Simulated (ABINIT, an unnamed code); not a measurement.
## A GW run on CuCl (R3m) in ABINIT, with inputs changed

A base run on CuCl (R3m), then changed inputs.

Main program and level: ABINIT 10.8.3; LDA and many-body steps on it, plane waves.

In doubt: a PseudoDojo file used here is known to give poor structures and forces, which bears on pressures, cells, forces and phonons.

**1. Starting point**

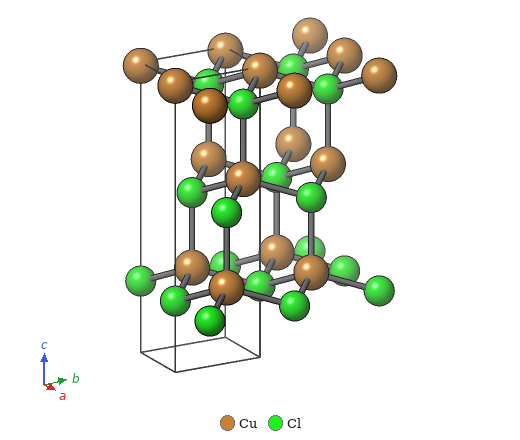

The cell as given, slightly off an axis (copper orange, chlorine green). 2×2×1 cells are drawn. This picture shows the conventional cell, with its axes. Bonds to atoms that aren't drawn are left out. Some periodic images of atoms are drawn too.

As a file:

```cif
data_structure
_symmetry_space_group_name_H-M 'R3m:H'
_symmetry_Int_Tables_number 160
_cell_length_a 3.8343
_cell_length_b 3.8343
_cell_length_c 9.2057
_cell_angle_alpha 90.000
_cell_angle_beta 90.000
_cell_angle_gamma 120.000
_cell_volume 117.21
loop_
_atom_site_label
_atom_site_type_symbol
_atom_site_symmetry_multiplicity
_atom_site_Wyckoff_symbol
_atom_site_fract_x
_atom_site_fract_y
_atom_site_fract_z
_atom_site_occupancy
Cu1 Cu 3 a 0.33333 0.66667 0.65396 1
Cl1 Cl 3 a 0.33333 0.66667 0.91237 1
```

The cell and positions are those that the Materials Project relaxed with its own functionals (PBE, PBE+U or r2SCAN), kept fixed. This is not the form that CuCl usually takes at ambient conditions.

**2. Screening, 4×4×4 mesh, 49 bands, screening to 114.3 eV**

This step: ABINIT 10.8.3; RPA screening on LDA, plane waves, norm-conserving pseudopotentials.

The RPA dielectric matrix is built and inverted for each q.

run.abi reads:

```
acell 3*1.0 Angstrom
rprim 
  1.917158992637 1.106872260478 3.068559507900
  -1.917158992637 1.106872260478 3.068559507900
  -0.000000000000 -2.213744520957 3.068559507900
ntypat 2
znucl 29 17
natom 2
typat 1 2
xred 
  0.987294000000 0.987294000000 0.987294000000
  0.245706000000 0.245706000000 0.245706000000
pp_dirpath "pseudos"
pseudos "Cu.upf, Cl.upf"
ecut 38
ngkpt 4 4 4
nshiftk 1
shiftk 0 0 0
kptopt 1
chksymbreak 0
istwfk *1
occopt 1
irdwfk 1
optdriver 3
nband 49
ecuteps 4.2
inclvkb 2
awtr 1
symchi 1
indata_prefix "in"
outdata_prefix "out"
tmpdata_prefix "tmp"
```

On the command line:

```console
$ OMP_NUM_THREADS=1 mpirun -n 4 abinit run.abi > log
```

What it wrote:

```text
.Version 10.8.3 of ABINIT. v10.8.2 released Aug 2026.

 Symmetries : space group R3 m (#160); Bravais hR (rhombohedral)
[... echo of the input left out ...]
== DATASET  1 ==================================================================
-   mpi_nproc: 4, omp_nthreads: 1 (-1 if OMP is not activated)

--- !DatasetInfo
iteration_state: {dtset: 1, }
dimensions: {natom: 2, nkpt: 13, mband: 49, nsppol: 1, nspinor: 1, nspden: 1, mpw: 2970, }
cutoff_energies: {ecut:  38.0, pawecutdg:  -1.0, }
electrons: {nelect:   2.60000000E+01, charge:   0.00000000E+00, occopt:   1.00000000E+00, tsmear:   1.00000000E-02, }

 SCREENING: Calculation of the susceptibility and dielectric matrices

 Based on a program developped by R.W. Godby, V. Olevano, G. Onida, and L. Reining.
 Incorporated in ABINIT by V. Olevano, G.-M. Rignanese, and M. Torrent.
.Using double precision arithmetic ; gwpc =  8

[... cell and pseudopotentials left out ...]
--------------------------------------------------------------------------------

 ==== K-mesh for the wavefunctions ====
 Number of points in the irreducible wedge :    13
[... list of points left out ...]
 Together with  6 symmetry operations and time-reversal symmetry
 yields    64 points in the full Brillouin Zone.

 ==== Q-mesh for the screening function ====
 Number of points in the irreducible wedge :    13
[... list of points left out ...]
 Together with  6 symmetry operations and time-reversal symmetry
 yields    64 points in the full Brillouin Zone.

 setmesh: FFT mesh size selected  =    27x   27x   27
          total number of points  =        19683

 vcoul_init : cutoff-mode = AUXILIARY_FUNCTION
 q-points for optical limit:   1
     1)      0.000010    0.000020    0.000030

- screening: taking advantage of time-reversal symmetry
- Maximum band index for partially occupied states nbvw = 13
- Remaining bands to be divided among processors   nbcw = 36
- Number of bands treated by each node ~9

 Number of electrons calculated from density =   26.0000; Expected =   26.0000
 average of density, n =  0.098613
 r_s =    1.3427
 omega_plasma =   30.2917 [eV]

 calculating chi0 at frequencies [eV] :
  1    0.000000E+00    0.000000E+00
  2    0.000000E+00    3.029167E+01

--------------------------------------------------------------------------------
  q-point number  1        q = ( 0.000000, 0.000000, 0.000000) [r.l.u.]
--------------------------------------------------------------------------------
[... chi0 elements left out ...]
 For q-point:  0.000010 0.000020 0.000030
  dielectric constant =  23.7879
  dielectric constant without local fields =  24.3307

  Average fulfillment of the sum rule on Im[epsilon] for q-point    1 :     30.26  [%]
[... wings left out ...]
  q-point number  2        q = ( 0.250000, 0.000000, 0.000000) [r.l.u.]
--------------------------------------------------------------------------------
[... chi0 elements left out ...]
  Average fulfillment of the sum rule on Im[epsilon] for q-point    2 :     40.41  [%]

 [... 11 further q-points ...]
```

Elapsed: 20 s, on 4 MPI ranks of Arm Neoverse V1, shared host; peak memory 0.68 GiB; 81 s of CPU time.

Numbers from this step:

- ε∞ with local fields, on this mesh, along the program's q direction: 23.79
- the same without local fields: 24.33
- plasma frequency: 30.29 eV
- plane waves in the screening matrix: 113

Local fields lower ε∞ by 2 %. On a Γ-centred mesh this coarse the value itself is usually too large, while a short band sum pulls it down.

**3. Base**

The self-energy is evaluated for the states that the input lists, and the levels follow from it, in one-shot runs by the linearised quasiparticle equation.

This step: G0W0 on LDA, plane waves, norm-conserving pseudopotentials.

Changes to run.abi since step 2:

```diff
@@ -23,8 +23,15 @@
 irdwfk 1
-optdriver 3
+optdriver 4
 nband 49
+gwcalctyp 0
+ecutsigx 38
+symsigma 1
+nkptgw 1
+kptgw 
+  0.0000000000 0.0000000000 0.0000000000
+bdgw 
+  12 16
 ecuteps 4.2
-inclvkb 2
-awtr 1
-symchi 1
+irdscr 1
+ppmodel 1
 indata_prefix "in"
```

What it wrote:

```text
.Version 10.8.3 of ABINIT. v10.8.2 released Aug 2026.

 Symmetries : space group R3 m (#160); Bravais hR (rhombohedral)
[... echo of the input left out ...]
== DATASET  1 ==================================================================
-   mpi_nproc: 4, omp_nthreads: 1 (-1 if OMP is not activated)

--- !DatasetInfo
iteration_state: {dtset: 1, }
dimensions: {natom: 2, nkpt: 13, mband: 49, nsppol: 1, nspinor: 1, nspden: 1, mpw: 2970, }
cutoff_energies: {ecut:  38.0, pawecutdg:  -1.0, }
electrons: {nelect:   2.60000000E+01, charge:   0.00000000E+00, occopt:   1.00000000E+00, tsmear:   1.00000000E-02, }

 SIGMA: Calculation of the GW corrections

 Based on a program developped by R.W. Godby, V. Olevano, G. Onida, and L. Reining.
 Incorporated in ABINIT by V. Olevano, G.-M. Rignanese, and M. Torrent.
.Using double precision arithmetic ; gwpc =  8

[... cell and pseudopotentials left out ...]
--------------------------------------------------------------------------------

 ==== K-mesh for the wavefunctions ====
 Number of points in the irreducible wedge :    13
[... list of points left out ...]
 Together with  6 symmetry operations and time-reversal symmetry
 yields    64 points in the full Brillouin Zone.

 ==== Q-mesh for screening function ====
 Number of points in the irreducible wedge :    13
[... list of points left out ...]
 Together with  6 symmetry operations and time-reversal symmetry
 yields    64 points in the full Brillouin Zone.

 vcoul_init : cutoff-mode = AUXILIARY_FUNCTION
 q-points for optical limit:   1
     1)      0.000010    0.000020    0.000030
 setmesh: FFT mesh size selected  =    40x   40x   40
          total number of points  =        64000

 Number of electrons calculated from density =   26.0000; Expected =   26.0000
 average of density, n =  0.098613
 r_s =    1.3427
 omega_plasma =   30.2917 [eV]

 === KS Band Gaps ===
  >>>> For spin  1
   Minimum direct gap =   0.3953 [eV], located at k-point      :   0.0000  0.0000  0.0000
   Fundamental gap    =   0.3953 [eV], Top of valence bands at :   0.0000  0.0000  0.0000
                                       Bottom of conduction at :   0.0000  0.0000  0.0000
 SIGMA fundamental parameters:
 PLASMON POLE MODEL  1
 number of plane-waves for SigmaX                 2921
 number of plane-waves for SigmaC and W            113
 number of plane-waves for wavefunctions          2921
 number of bands                                    49
 number of independent spin polarizations            1
 number of spinorial components                      1
 number of k-points in IBZ                          13
 number of q-points in IBZ                          13
 number of symmetry operations                       6
 number of k-points in BZ                           64
 number of q-points in BZ                           64
 number of frequencies for dSigma/dE                 9
 frequency step for dSigma/dE [eV]                0.25
 number of omega for Sigma on real axis              0
 max omega for Sigma on real axis  [eV]           0.00
 zcut for avoiding poles [eV]                     0.10

 EPSILON^-1 parameters (SCR file):
 dimension of the eps^-1 matrix on file            113
 dimension of the eps^-1 matrix used               113
 number of plane-waves for wavefunctions          2921
 number of bands                                    49
 number of q-points in IBZ                          13
 number of frequencies                               2
 number of real frequencies                          1
 number of imag frequencies                          1

 matrix elements of self-energy operator (all in [eV])

 Perturbative Calculation

--- !SelfEnergy_ee
iteration_state: {dtset: 1, }
kpoint     : [   0.000,    0.000,    0.000, ]
spin       : 1
KS_gap     :    0.395
QP_gap     :    1.537
Delta_QP_KS:    1.142
data: !SigmaeeData |
     Band     E0 <VxcDFT>   SigX SigC(E0)      Z dSigC/dE  Sig(E)    E-E0       E
       12   4.199 -28.327 -35.313   6.421   0.739  -0.354 -28.745  -0.417   3.781
       13   4.199 -28.327 -35.313   6.421   0.739  -0.354 -28.745  -0.417   3.781
       14   4.594 -11.479  -6.850  -3.731   0.808  -0.238 -10.754   0.725   5.319
       15  10.662 -11.649  -6.002  -4.249   0.807  -0.239 -10.521   1.128  11.790
       16  10.662 -11.649  -6.002  -4.249   0.807  -0.239 -10.521   1.128  11.790

== END DATASET(S) ==============================================================
================================================================================

 -outvars: echo values of variables after computation  --------
           etotal      0.0000000000E+00
            nband          49
             nkpt          13
          spgroup         160
 [... the other variables as echoed above ...]

 Calculation completed.
```

Elapsed: 3.3 s, on 4 MPI ranks; peak memory 0.51 GiB.

This step gave:

```
G0W0 gap on the points computed              : 1.538 eV
starting gap on the mesh                     : 0.3953 eV
k of the valence top                         : 0, 0, 0
k of the conduction bottom                   : 0, 0, 0
Z at the valence top                         : 0.739
Z at the conduction bottom                   : 0.808
least direct G0W0 gap on the computed points : 1.538 eV
```

The gap on the mesh goes from 0.40 eV to 1.54 eV, a correction of +1.14 eV.

**4. Contour deformation on a plasmon-pole file**

Changes to run.abi since step 3:

```diff
@@ -25,3 +25,3 @@
 nband 49
-gwcalctyp 0
+gwcalctyp 2
 ecutsigx 38
@@ -35,3 +35,2 @@
 irdscr 1
-ppmodel 1
 indata_prefix "in"
```

What it wrote:

```text
.Version 10.8.3 of ABINIT. v10.8.2 released Aug 2026.

 Symmetries : space group R3 m (#160); Bravais hR (rhombohedral)
================================================================================
 Values of the parameters that define the memory need of the present run
     intxc =       0    ionmov =       0      iscf =       7    lmnmax =       6
     lnmax =       6     mgfft =      40  mpssoang =       3    mqgrid =    3001
     natom =       2  nloc_mem =       1    nspden =       1   nspinor =       1
    nsppol =       1      nsym =       6    n1xccc =    2501    ntypat =       2
    occopt =       1   xclevel =       1
-    mband =          49        mffmem =           1         mkmem =           4
       mpw =        2970          nfft =       64000          nkpt =          13
================================================================================
  Rough estimation (10% accuracy) of disk space for files :
================================================================================

--------------------------------------------------------------------------------
------------- Echo of variables that govern the present computation ------------
--------------------------------------------------------------------------------
 -outvars: echo values of preprocessed input variables --------
            acell      1.8897261259E+00  1.8897261259E+00  1.8897261259E+00 Bohr

             bdgw          12      16
      chksymbreak           0
             ecut      3.80000000E+01 Hartree
          ecuteps      4.20000000E+00 Hartree
         ecutsigx      3.80000000E+01 Hartree
          ecutwfn      3.80000000E+01 Hartree
-          fftalg         312
        gwcalctyp           2
           irdscr           1
           irdwfk           1

[...]
setmesh: FFT mesh size selected  =    40x   40x   40
          total number of points  =        64000

 Number of electrons calculated from density =   26.0000; Expected =   26.0000
 average of density, n =  0.098613
 r_s =    1.3427
 omega_plasma =   30.2917 [eV]

 === KS Band Gaps ===
  >>>> For spin  1
   Minimum direct gap =   0.3953 [eV], located at k-point      :   0.0000  0.0000  0.0000
   Fundamental gap    =   0.3953 [eV], Top of valence bands at :   0.0000  0.0000  0.0000
                                       Bottom of conduction at :   0.0000  0.0000  0.0000
 SIGMA fundamental parameters:
 CONTOUR DEFORMATION
 number of plane-waves for SigmaX                 2921
 number of plane-waves for SigmaC and W            113
 number of plane-waves for wavefunctions          2921
 number of bands                                    49
 number of independent spin polarizations            1
 number of spinorial components                      1
 number of k-points in IBZ                          13
 number of q-points in IBZ                          13
 number of symmetry operations                       6
 number of k-points in BZ                           64
 number of q-points in BZ                           64
 number of frequencies for dSigma/dE                 9
 frequency step for dSigma/dE [eV]                0.25
 number of omega for Sigma on real axis              0
 max omega for Sigma on real axis  [eV]           0.00
 zcut for avoiding poles [eV]                     0.10

 EPSILON^-1 parameters (SCR file):
 dimension of the eps^-1 matrix on file            113
 dimension of the eps^-1 matrix used               113
 number of plane-waves for wavefunctions          2921
 number of bands                                    49
 number of q-points in IBZ                          13
 number of frequencies                               2
 number of real frequencies                          1
 number of imag frequencies                          1

 matrix elements of self-energy operator (all in [eV])

 Perturbative Calculation

--- !ERROR
message: |
    Fatal error

--- !ERROR
message: |
    Fatal error

--- from the log ---
Fatal error
```

Wall time 2.5 s (4 MPI ranks); peak memory 0.16 GiB.

The run stopped with an error after 2.5 s.

The fault put into this input: contour deformation on a plasmon-pole file.

**5. Side by side**

Times are wall times on 4 MPI ranks of Arm Neoverse V1, shared host, good to a factor of about two. A run's time includes the screening step that it read.

| run | mesh | bands | screening cutoff (eV) | DFT gap (eV) | gap on the mesh (eV) | direct (eV) | ε∞ used | time |
| --- | --- | --- | --- | --- | --- | --- | --- | --- |
| base | 4×4×4 | 49 | 114.3 | 0.395 | 1.538 | 1.538 | 23.79 | 24 s |

**6. What came out**

- base: 1.538 eV
- known limits: not at the basis limit; d shell near the gap, gap tends to lie low; coarse k mesh

**Reading.** Bands and cutoff are finite, so the gap is not at the basis limit. The miss can reach some tenths of an eV and take either sign; the mesh is an error of its own. In the G0W0 run levels were corrected at 1 k point alone, so a gap called «on the mesh» is the least over those, and an edge elsewhere would be missed. The 4×4×4 mesh is coarse for this cell, which bears on the long-range parts of exchange and screening. A d shell, filled or nearly so, lies near the gap. One-shot GW converges very slowly in bands there, not always from below, and on a semilocal start the gap tends to come out low; starts rich in exact exchange can overshoot instead.

[Paths, hosts, dates, memory and timing lines, banners, echoed tables and standing remarks are left out of the program output.]

[Logs are printed without paths, hosts, clocks, repeated set-up lines and the standing remarks that a program may print on its own settings, such as how far it seeks lower states.]

[Runs of the session that timed out or met a known fault of the program may be left out.]

[Hosts, paths, dates, database ids (printed as entryN), source tags and the programs' standing remarks are cut or masked in the printed files.]

[G0W0 gaps are taken among the corrected bands and points alone; a level outside them can change the order at an edge.]

[Where the unnamed code stands beside ABINIT at settings called matched, ABINIT's density can come from a denser mesh and the files from another edition; pairs whose starting gaps differed by over 0.03 eV were left out, so agreement reads better than it is.]
